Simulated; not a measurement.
All-electron atom: the plutonium ion Pu37+ in [Kr] 4d10 4f11 (the NIST ground configuration). Calculated with a radial shooting solver on a logarithmic mesh with Libxc functionals: scalar-relativistic Kohn-Sham, PBEsol, spin-polarised, spherical densities, finite nucleus; open shells are filled with parallel spins first (spin-orbit coupling, left out, can overturn this in heavy ions); Fermi nuclear charge, rms radius 5.8948 fm.

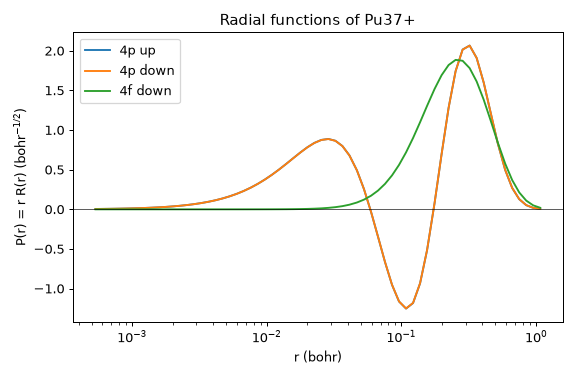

The figure shows P(r) = r R(r) for 4p up, 4p down, 4f down. 4p up: eigenvalue -2341.6 eV, 2 radial nodes at r = 0.0588, 0.174 bohr, <r> = 0.324 bohr, 90 % of the charge inside 0.466 bohr. 4p down: eigenvalue -2336.0 eV, 2 radial nodes at r = 0.0588, 0.174 bohr, <r> = 0.325 bohr, 90 % of the charge inside 0.466 bohr. 4f down: eigenvalue -1607.5 eV, 0 radial nodes, <r> = 0.315 bohr, 90 % of the charge inside 0.477 bohr.

Cost: the calculation behind this took 0.2 s of wall time on one thread (processor not recorded).
